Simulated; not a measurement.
# TiB: relaxation and properties, part 3 of 3

Aim: for TiB, relax cell and atoms, see whether it has a gap, which orbitals make up the states near it and how charge is shared and compare with the cell as listed.

DFT r2SCAN, scalar-relativistic, plane waves, PAW. Earlier steps stand in the parts before.

### Step 4. Static run: bands, density of states and charges

input.yaml

```yaml
crystal:
  lattice:
    - [6.1030434096, 0.0, 0.0]
    - [0.0, 3.0468976146, 0.0]
    - [0.0, 0.0, 4.5574058147]
  atoms:
    - { symbol: Ti, position: [0.1776331834, 0.25, 0.1224756536] }
    - { symbol: Ti, position: [0.8223668166, 0.75, 0.8775243464] }
    - { symbol: Ti, position: [0.3223668166, 0.75, 0.6224756536] }
    - { symbol: Ti, position: [0.6776331834, 0.25, 0.3775243464] }
    - { symbol: B, position: [0.0300822973, 0.25, 0.599462628] }
    - { symbol: B, position: [0.9699177027, 0.75, 0.400537372] }
    - { symbol: B, position: [0.4699177027, 0.75, 0.099462628] }
    - { symbol: B, position: [0.5300822973, 0.25, 0.900537372] }
basis:
  ecutwfc: 500
kpoints:
  mp_grid: { grid: [6, 12, 8] }
  band_path:
    path:
      - [[0.0, 0.0, 0.0], [0.5, 0.0, 0.0], [0.5, 0.5, 0.0], [0.0, 0.5, 0.0], [0.0, 0.0, 0.0], [0.0, 0.0, 0.5], [0.5, 0.0, 0.5], [0.5, 0.5, 0.5], [0.0, 0.5, 0.5], [0.0, 0.0, 0.5]]
      - [[0.5, 0.0, 0.0], [0.5, 0.0, 0.5]]
      - [[0.0, 0.5, 0.0], [0.0, 0.5, 0.5]]
      - [[0.5, 0.5, 0.0], [0.5, 0.5, 0.5]]
    npoints: 14
hamiltonian:
  xc: r2scan
scf:
  occupations: { method: gaussian, width: 0.1 }
  n_extra_bands: 20
output:
  forces: true
  stress: true
  eigenvalues: true
  populations: true
  dos: { projected: true, de: 0.02, nscf_kmesh: { grid: [9, 18, 12] } }
  bader: true
  write_density: true
  write_potential: true
  elf: true
  volumetric_format: npy
```

Launch:

```bash
> dft run input.yaml --threads 2 --pin off --max-ram 5120MiB --backend cpu --events-out ev --progress --plain --runs-dir out
```

Output:

```text
Warning: RAYON_NUM_THREADS=2 ignored (pool sized by the plan → 2); use --threads N
scf.n_extra_bands = 20 over 30 filled bands (N_el = 60.0): the run solves 50 bands
Engine: dft, x86_64-unknown-linux-gnu
Pseudopotentials: kind: paw
Pseudopotential: Ti, paw, valence charge 12, recommended cutoff 500 eV (meta_gga), Ti.paw
Pseudopotential: B, paw, valence charge 3, recommended cutoff 500 eV (meta_gga), B.paw
Functional definition: r2SCAN
  parameter k0 = 0.174
  parameter k1 = 0.065
  parameter a1 = 4.9479
  exchange = r2scan_x(k0 = k0, k1 = k1, a1 = a1)
  correlation = r2scan_c
Crystal: 8 atoms, lattice volume = 84.747 Å³
Basis set: ecut = 500 eV, 2137 PW (Γ), exchange–correlation on 180×96×144 points (64 copies of the dense FFT grid, shifted against one another)
Bands: 50, of which v1, the nominal top of the filled ones, is band 30 counted from 1 (29 counted from 0)
Symmetry: 8 space group operations
Space group: Pnma (ITA 62), of the structure as read, at distance tolerance 4.4e-5 Å
k-points: 140 of 576
Non-local potential: Ti, projectors of the file, l = 0: 3, l = 1: 2, l = 2: 3, l = 3: 1
Non-local potential: B, projectors of the file, l = 0: 2, l = 1: 2, l = 2: 1
PAW form: soft (Blöchl's): semilocal exchange-correlation on the pseudo side does not see the compensation charge
PAW frozen core: Ti, regenerated for the run's functional (the file was generated under x = pbe(κ = 0.804, μ = 0.2195149727645171), c = pbe(β = 0.06672455060314922))
PAW frozen core: B, regenerated for the run's functional (the file was generated under x = pbe(κ = 0.804, μ = 0.2195149727645171), c = pbe(β = 0.06672455060314922))
PAW one-centre angular grid: Ti, 590 points (default); XC on 160 Gauss nodes
PAW one-centre angular grid: B, 302 points (default); XC on 160 Gauss nodes
Initial density: superposition of atomic densities (neutral atoms: chi_scale 0, normalization atom), corrected by the library's trained network
Initial wavefunctions: pseudopotential atomic-orbital guess
Functional: x = r2scan, c = r2scan; τ floored in thin density (d = 2e-4 eV/Å³)
SCF iter   1: F=—  HF=-10650.750251 eV  |F-HF|=—  |Δ(HF+E_count)|=         —  Δρ=1.20e-2  dr2=1.01e-1  dr2_τ=4.95e-1  ethr=1.77e-3  ⟨swp⟩=5.1  Hψ=26872  notcnv=0  defer=421
preconditioner: auto → Kerker (q_TF=auto, 2.576 Å⁻¹)  [metal: Δε(μ)=0.004 eV  Ē_g=8.289 eV  σ=0.100 eV  W_gap=0.02  n_scr=24 (ndim 8)  ℏωp=21.3 eV  f_vac=0.000  D(μ)=3.58/eV (n_scr^D=34)]
SCF iter   2: F=—  HF=-10650.912195 eV  |F-HF|=—  |Δ(HF+E_count)|=   1.62e-1  Δρ=4.42e-3  dr2=1.01e-2  dr2_τ=1.33e-3  ethr=1.69e-4  ⟨swp⟩=2.0  Hψ=12658  notcnv=0  defer=1651
SCF iter   3: F=—  HF=-10650.914221 eV  |F-HF|=—  |Δ(HF+E_count)|=   2.03e-3  Δρ=2.08e-3  dr2=2.24e-3  dr2_τ=1.69e-4  ethr=1.69e-5  ⟨swp⟩=2.6  Hψ=8276  notcnv=0  defer=1651
SCF iter   4: F=—  HF=-10650.915392 eV  |F-HF|=—  |Δ(HF+E_count)|=   1.17e-3  Δρ=3.10e-4  dr2=6.10e-5  dr2_τ=1.50e-6  ethr=3.73e-6  ⟨swp⟩=2.0  Hψ=7348  notcnv=0  defer=1651
SCF iter   5: F=—  HF=-10650.915426 eV  |F-HF|=—  |Δ(HF+E_count)|=   3.41e-5  Δρ=6.58e-5  dr2=3.29e-6  dr2_τ=1.20e-7  ethr=1.02e-7  ⟨swp⟩=2.3  Hψ=8230  notcnv=0  defer=1651
SCF iter   6: F=—  HF=-10650.915427 eV  |F-HF|=—  |Δ(HF+E_count)|=   5.54e-7  Δρ=1.48e-5  dr2=1.62e-7  dr2_τ=1.47e-8  ethr=5.48e-9  ⟨swp⟩=2.0  Hψ=7313  notcnv=0  defer=1651
SCF iter   7: F=-10650.915427 eV  HF=-10650.915427 eV  |F-HF|=1.52e-9  |Δ(HF+E_count)|=   4.12e-8  Δρ=5.80e-6  dr2=2.19e-8  dr2_τ=5.85e-10  ethr=1.67e-10  ⟨swp⟩=12.5  Hψ=39449  notcnv=0
SCF 1 converged in 7 iterations: F = -10650.915427 eV  dr2 = 2.19e-8
NSCF: frozen V_eff on 172 k-points
NSCF: frozen V_eff on 350 k-points
SCF converged after 7 iterations
Free energy (F): -10650.915427 eV
Harris-Foulkes:  -10650.915427 eV  (|F-HF|=1.52e-9)
Internal energy: -10650.897240 eV  (E = F + TS)
E sigma→0 (E₀):  -10650.906334 eV
Entropy (-TS):   -0.018186 eV (-2.273 meV/atom)
Fermi energy:    14.010039 eV
--- Per-component energies (eV) ---
  E_band       = -546.020093
  E_kinetic    = 1290.582667
  E_local      = -3134.290335  (includes V_loc(G=0)·N_el)
  E_nonlocal   = 67.134957
  E_hartree    = 1309.653053
  E_xc         = -503.128693
  E_vxc        = -704.187778  (∫ρ·V_xc dr)
  E_paw        = -4545.359440  (= ΣΔE_a)
  E_vpaw       = -728.715976  (= ΣTr[D̂ρ^β])
  E_aug_tail   = 0.000348  (compensation charges beyond the density's cutoff)
  E_vtau       = 44.152515  (kinetic-family band-sum trace: ∫τ·v_τ [+ j·A + Jᵃ·Aᵃ] dr)
  E_ewald      = -5134.402200
  E_core_change = -1.087597  (= ΣΔE_core)
  E_smearing   = -0.018186  (= −TS)
  E_closure    = 0.000000  (closes the sum)
  Σ components = -10650.915427   (vs F -10650.915427, Δ=0.00e0)
--- Forces (eV/Å), atoms counted from 1 ---
  atom   1  Ti    -0.00050573     0.00000000    -0.00035770
  atom   2  Ti     0.00050573    -0.00000000     0.00035770
  atom   3  Ti     0.00050573    -0.00000000    -0.00035770
  atom   4  Ti    -0.00050573     0.00000000     0.00035770
  atom   5  B      0.00023924     0.00000000    -0.00008092
  atom   6  B     -0.00023924    -0.00000000     0.00008092
  atom   7  B     -0.00023924     0.00000000    -0.00008092
  atom   8  B      0.00023924    -0.00000000     0.00008092
  max |Σ_I F_I| component: 2.60e-18 eV/Å
--- Stress (GPa, compression-positive) ---
       -0.007548       0.000000      -0.000000
        0.000000       0.000774      -0.000000
       -0.000000      -0.000000      -0.005252
  P = ⅓ Tr σ = -0.0040 GPa (-0.040 kbar)
--- Band table (eV; the first three rows and the last of 140) ---
  k-point 0: bands = ["-44.6915", "-44.6315", "-44.5828", "-44.5460", "-20.1141", "-20.1065", "-20.0533", "-19.9187", "-19.8482", "-19.7999", "-19.7037", "-19.6939", "-19.6231", "-19.6122", "-19.5696", "-19.5554", "2.1534", "3.9160", "8.2069", "8.6344", "9.9653", "11.0055", "11.2593", "11.3948", "11.8239", "12.5716", "12.9070", "13.1806", "14.6724", "14.8938", "15.0491", "15.3133", "15.6081", "15.7447", "15.7630", "16.1018", "16.2995", "16.5173", "17.1585", "17.7944", "18.0705", "18.0749", "19.0302", "19.4115", "19.8877", "20.3150", "20.6904", "21.8773", "21.9219", "23.7188"]
  k-point 1: bands = ["-44.6874", "-44.6282", "-44.5870", "-44.5492", "-20.1409", "-20.0801", "-20.0170", "-19.9488", "-19.8322", "-19.7932", "-19.6981", "-19.6922", "-19.6317", "-19.6298", "-19.5763", "-19.5612", "2.2426", "3.8856", "8.3182", "8.5943", "9.5629", "10.9951", "11.3987", "11.4425", "12.0151", "12.6444", "12.7595", "13.1423", "14.4458", "14.9863", "15.1560", "15.3608", "15.5881", "15.8630", "15.9229", "15.9729", "16.3641", "16.5104", "17.1614", "17.7126", "17.7667", "18.3050", "18.9289", "19.2961", "19.9230", "20.3447", "20.6776", "21.8224", "21.9630", "23.2527"]
  k-point 2: bands = ["-44.6759", "-44.6188", "-44.5991", "-44.5582", "-20.1548", "-20.0344", "-20.0045", "-19.9466", "-19.8191", "-19.7741", "-19.6871", "-19.6823", "-19.6804", "-19.6490", "-19.5987", "-19.5775", "2.4932", "3.7798", "8.4654", "8.5818", "9.0624", "10.6226", "11.4324", "12.0296", "12.2948", "12.4212", "12.7766", "13.0435", "14.0141", "15.0587", "15.1676", "15.5249", "15.7245", "16.0055", "16.0163", "16.2706", "16.4830", "16.4922", "17.1666", "17.4295", "17.6816", "18.3043", "18.6062", "18.9959", "19.8701", "20.4140", "20.7663", "21.8514", "21.9590", "22.5318"]
  k-point 139: bands = ["-44.5872", "-44.5872", "-44.5872", "-44.5872", "-20.1147", "-20.1147", "-20.1147", "-20.1147", "-19.8265", "-19.8265", "-19.8265", "-19.8265", "-19.6565", "-19.6565", "-19.6565", "-19.6565", "6.0219", "6.0219", "6.0219", "6.0219", "10.6907", "10.6907", "10.6907", "10.6907", "12.1741", "12.1741", "12.1741", "12.1741", "13.5103", "13.5103", "13.5103", "13.5103", "16.6425", "16.6425", "16.6425", "16.6425", "17.7425", "17.7425", "17.7425", "17.7425", "18.4152", "18.4152", "18.4152", "18.4152", "21.3155", "21.3155", "21.3155", "21.3155", "24.1765", "24.1765"]
--- Löwdin populations: 8 sites ---
  site symbol       q [e]
     0     Ti     11.2221
     1     Ti     11.2221
     2     Ti     11.2221
     3     Ti     11.2221
     4      B      3.7025
     5      B      3.7025
     6      B      3.7025
     7      B      3.7025
  spilling = 0.005027 (of n_electrons = 60.000000)
--- Bader charges: 8 sites ---
  site symbol  charge [e]  shift [e]
     0     Ti      1.3517     0.0011
     1     Ti      1.3517     0.0011
     2     Ti      1.3517     0.0011
     3     Ti      1.3517     0.0011
     4      B     -1.3517     0.0011
     5      B     -1.3517     0.0011
     6      B     -1.3517     0.0011
     7      B     -1.3517     0.0011
  estimated error of the sums over rays = 8.7e-4 e
```

It took 6.3 min on 2 threads of Intel Xeon at 2.50GHz (Skylake/Cascade Lake), shared host; peak memory 1.4 GiB.

Site by site:

| atom | Löwdin electrons | Bader charge (e) | Bader volume (Å³) |
| --- | --- | --- | --- |
| Ti1 | 11.22 | +1.35 | 9.7 |
| Ti2 | 11.22 | +1.35 | 9.7 |
| Ti3 | 11.22 | +1.35 | 9.7 |
| Ti4 | 11.22 | +1.35 | 9.7 |
| B5 | 3.70 | -1.35 | 11.5 |
| B6 | 3.70 | -1.35 | 11.5 |
| B7 | 3.70 | -1.35 | 11.5 |
| B8 | 3.70 | -1.35 | 11.5 |

The Löwdin counts miss 0.30 of the 60 electrons, which the atomic orbitals do not span, so they are no charges.

From bands.tsv, the levels nearest the Fermi level at the path's corners, in eV from the Fermi level:

```
point  band 27  band 28  band 29  band 30  band 31  band 32  band 33  band 34
    Γ    -1.10    -0.83     0.66     0.88     1.04     1.30     1.60     1.74
    X    -1.35    -1.35     0.50     0.50     0.91     0.91     1.86     1.86
    S    -2.13    -2.13    -0.79    -0.79    -0.79    -0.79     3.43     3.43
    Y    -2.06    -2.06    -0.91    -0.91    -0.46    -0.46     3.15     3.15
    Γ    -1.10    -0.83     0.66     0.88     1.04     1.30     1.60     1.74
    Z    -0.95    -0.95    -0.11    -0.11     1.71     1.71     2.18     2.18
    U    -1.26    -1.26     0.28     0.28     1.17     1.17     2.04     2.04
    R    -1.84    -1.84    -0.50    -0.50    -0.50    -0.50     2.63     2.63
    T    -1.58    -1.58     0.06     0.06     0.65     0.65     1.12     1.12
    Z    -0.95    -0.95    -0.11    -0.11     1.71     1.71     2.18     2.18
    X    -1.35    -1.35     0.50     0.50     0.91     0.91     1.86     1.86
    U    -1.26    -1.26     0.28     0.28     1.17     1.17     2.04     2.04
    Y    -2.06    -2.06    -0.91    -0.91    -0.46    -0.46     3.15     3.15
    T    -1.58    -1.58     0.06     0.06     0.65     0.65     1.12     1.12
    S    -2.13    -2.13    -0.79    -0.79    -0.79    -0.79     3.43     3.43
    R    -1.84    -1.84    -0.50    -0.50    -0.50    -0.50     2.63     2.63
```

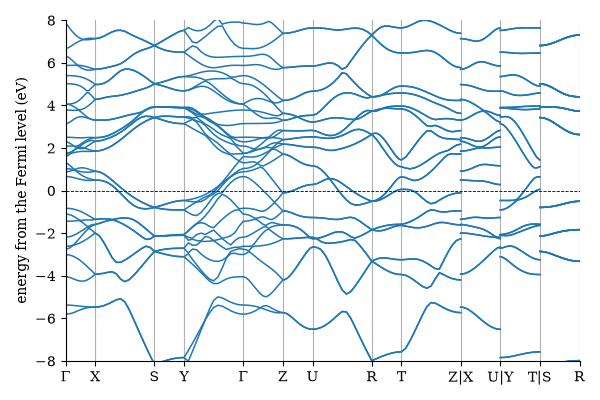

Bands along the path. Deeper bands lie below the window drawn.

Counts of states by energy window (eV from the Fermi level), total and by projection:

```csv
from,to,total,Ti 3d,B 2p
-8,-7,0.72,0.13,0.28
-7,-6,0.94,0.18,0.39
-6,-5,2.31,0.53,0.93
-5,-4,1.98,0.44,1.07
-4,-3,3.11,0.91,1.72
-3,-2,4.02,1.48,2.22
-2,-1,6.34,3.32,2.52
-1,0,4.57,3.83,0.44
0,1,3.07,2.76,0.21
1,2,3.12,2.82,0.23
2,3,6.41,5.85,0.41
3,4,8.06,7.49,0.39
4,5,4.85,3.75,0.89
5,6,3.35,2.02,0.92
```

A further 36 or so states lie below the table's range.

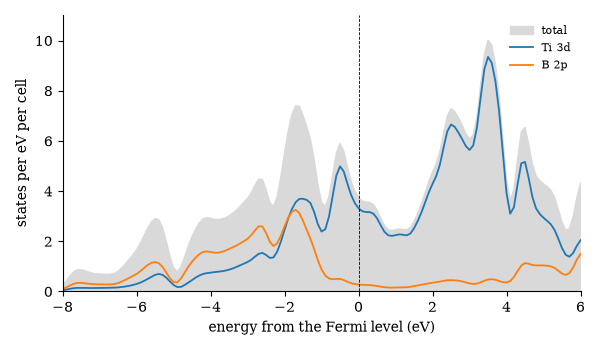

Total and projected density of states, smoothed over about 0.40 eV.

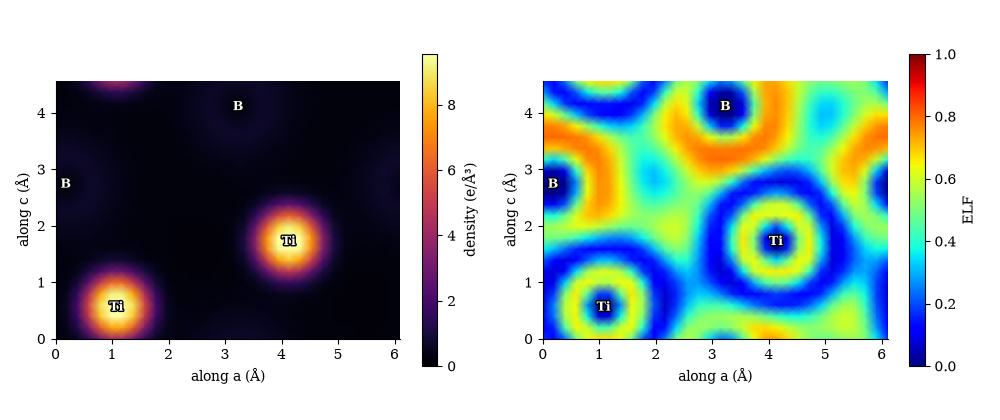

Density (left) and ELF (right) in a lattice plane of the grid's cell (edges 6.10 and 4.56 Å, at 0.250 of the third edge), which holds Ti and B. Only atoms in the plane are labelled. Both are smooth fields of the valence electrons: close to the nuclei they are not physical.

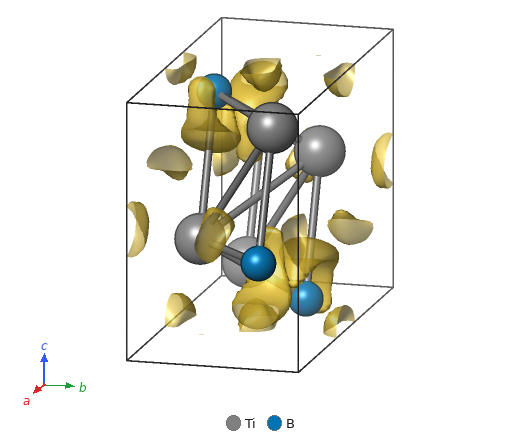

Surface of ELF = 0.74, drawn in one cell.

The highest ELF values outside the cores: 0.83 on the B–B line, 0.9 Å from B; 0.80 on the B–Ti line, 0.9 Å from B; 0.76 beside B, off the lines to its neighbours, 0.9 Å from B.

### Step 5. Back to the database's cell

input.yaml

```yaml
crystal:
  lattice:
    - [6.12, 0.0, 0.0]
    - [0.0, 3.06, 0.0]
    - [0.0, 0.0, 4.56]
  atoms:
    - { symbol: Ti, position: [0.177, 0.25, 0.123] }
    - { symbol: Ti, position: [0.823, 0.75, 0.877] }
    - { symbol: Ti, position: [0.323, 0.75, 0.623] }
    - { symbol: Ti, position: [0.677, 0.25, 0.377] }
    - { symbol: B, position: [0.029, 0.25, 0.603] }
    - { symbol: B, position: [0.971, 0.75, 0.397] }
    - { symbol: B, position: [0.471, 0.75, 0.103] }
    - { symbol: B, position: [0.529, 0.25, 0.897] }
basis:
  ecutwfc: 500
kpoints:
  mp_grid: { grid: [6, 12, 8] }
hamiltonian:
  xc: r2scan
scf:
  occupations: { method: gaussian, width: 0.1 }
output:
  forces: true
  stress: true
  eigenvalues: true
  populations: true
```

Launch:

```bash
> dft run input.yaml --threads 2 --pin off --max-ram 5120MiB --backend cpu --events-out ev --progress --plain --runs-dir out
```

Output, shortened:

```text
Warning: RAYON_NUM_THREADS=2 ignored (pool sized by the plan → 2); use --threads N
[...]
Pseudopotentials: kind: paw
Pseudopotential: Ti, paw, valence charge 12, recommended cutoff 500 eV (meta_gga), Ti.paw
Pseudopotential: B, paw, valence charge 3, recommended cutoff 500 eV (meta_gga), B.paw
Functional definition: r2SCAN
[...]
Crystal: 8 atoms, lattice volume = 85.396 Å³
[...]
       -1.681009       0.000000       0.000000
        0.000000      -2.386281       0.000000
        0.000000       0.000000      -1.691106
  P = ⅓ Tr σ = -1.9195 GPa (-19.195 kbar)
--- Band table (eV; the first three rows and the last of 140) ---
[...]
--- Löwdin populations: 8 sites ---
  site symbol       q [e]
     0     Ti     11.2183
     1     Ti     11.2183
     2     Ti     11.2183
     3     Ti     11.2183
     4      B      3.7063
     5      B      3.7063
     6      B      3.7063
     7      B      3.7063
  spilling = 0.005026 (of n_electrons = 60.000000)
```

Wall time 68 s (2 threads of Intel Xeon at 2.50GHz (Skylake/Cascade Lake), shared host); peak memory 0.81 GiB.

By site:

| atom | Löwdin electrons |
| --- | --- |
| Ti1 | 11.22 |
| Ti2 | 11.22 |
| Ti3 | 11.22 |
| Ti4 | 11.22 |
| B5 | 3.71 |
| B6 | 3.71 |
| B7 | 3.71 |
| B8 | 3.71 |

The Löwdin counts miss 0.30 of the 60 electrons, which the atomic orbitals do not span, so they are no charges.

### Step 6. The listed cell with its atoms relaxed

Changes to input.yaml since step 5:

```diff
@@ -26,2 +26,9 @@
   eigenvalues: true
-  populations: true
+  write_density: true
+  write_potential: true
+  elf: true
+  volumetric_format: npy
+relax:
+  adjacent_minimum: "off"
+  f_tol: 0.01
+  max_steps: 40
```

Launch:

```bash
> dft run input.yaml --threads 2 --pin off --max-ram 5120MiB --backend cpu --events-out ev --progress --plain --runs-dir out
```

Output, shortened:

```text
[...]
SCF converged after 2 iterations
Free energy (F): -10650.911108 eV
[...]
E sigma→0 (E₀):  -10650.901888 eV
Entropy (-TS):   -0.018441 eV (-2.305 meV/atom)
Fermi energy:    13.894293 eV
[...]
--- Forces (eV/Å), atoms counted from 1 ---
  atom   1  Ti    -0.00484134     0.00000000    -0.00786435
  atom   2  Ti     0.00484134     0.00000000     0.00786435
  atom   3  Ti     0.00484134     0.00000000    -0.00786435
[...]
    - { symbol: Ti, position: [0.6778282459308166, 0.24999999999999997, 0.3773295820457557] }
    - { symbol: B, position: [0.030029495912533566, 0.24999999999999997, 0.5994792269000561] }
    - { symbol: B, position: [0.9699705040874662, 0.7499999999999999, 0.4005207730999439] }
    - { symbol: B, position: [0.4699705040874663, 0.7499999999999999, 0.09947922690005608] }
    - { symbol: B, position: [0.5300294959125336, 0.24999999999999997, 0.9005207730999438] }
```

It took 4.2 min on 2 threads of Intel Xeon at 2.50GHz (Skylake/Cascade Lake), shared host; peak memory 1 GiB.

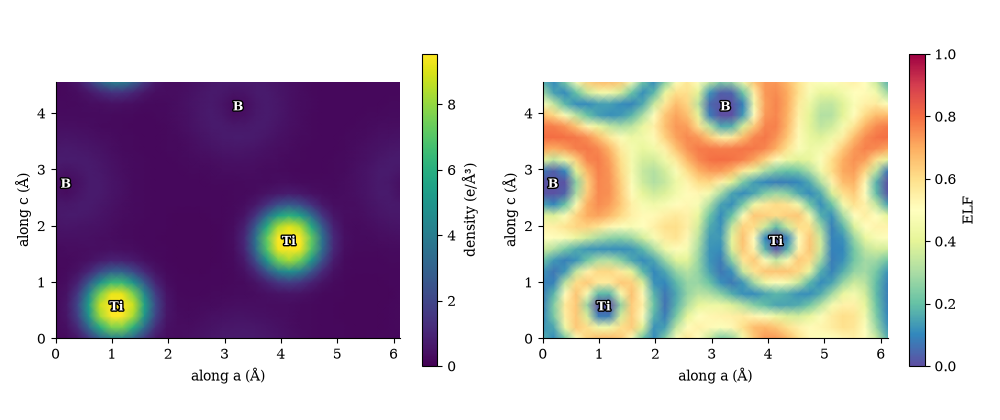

Density (left) and ELF (right) in a lattice plane of the grid's cell (edges 6.12 and 4.56 Å, at 0.250 of the third edge), which holds Ti and B. Only atoms in the plane are labelled. Both are smooth fields of the valence electrons: close to the nuclei they are not physical.

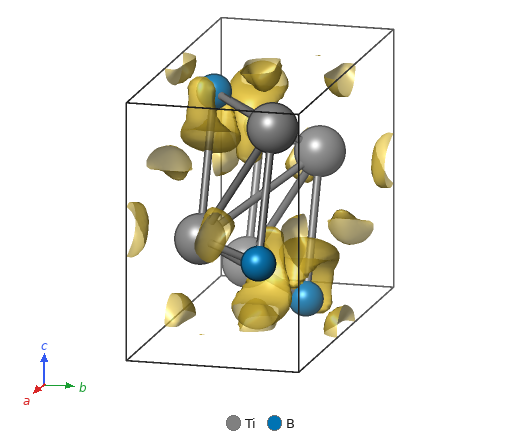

Surface of ELF = 0.74, drawn in one cell.

The highest ELF values outside the cores: 0.83 on the B–B line, 0.9 Å from B; 0.80 on the B–Ti line, 0.9 Å from B; 0.76 beside B, off the lines to its neighbours, 0.9 Å from B.

### Step 7. What came out

What follows sums up all 3 parts. Changes of volume or cell count from the first structure of part 1.

| quantity | value |
| --- | --- |
| relaxed cell | a = 6.103 Å, b = 3.047 Å, c = 4.557 Å, α = 90.00°, β = 90.00°, γ = 90.00° |
| space group (0.01 Å) | Pnma (No. 62) |
| volume | 10.59 Å³/atom |
| formation energy (elements from runs with the same settings, not shown) | -0.90 eV/atom |
| gap | none (metal) |
| states at the Fermi level | 3.66 per eV per cell |
| Bader charges | Ti +1.35, B -1.35 e |
| listed cell | 1.8 meV/atom above the relaxed cell, -1.9 GPa, gap none (metal) |
| listed cell, atoms relaxed | 0.6 meV/atom above the relaxed cell, -1.7 GPa, gap none (metal) |

The relaxed volume is 0.8 % smaller than at the start. The start is a reported cell, which holds thermal expansion that this zero-temperature run lacks. It comes out metallic. Of the projected weight within 0.25 eV of the Fermi level, the largest part is Ti 3d (90 %). Charge transfer between the atoms is strong (Bader charges up to 1.4 e). Held at the listed cell, the crystal is under -1.7 GPa and lies 0.6 meV/atom higher.
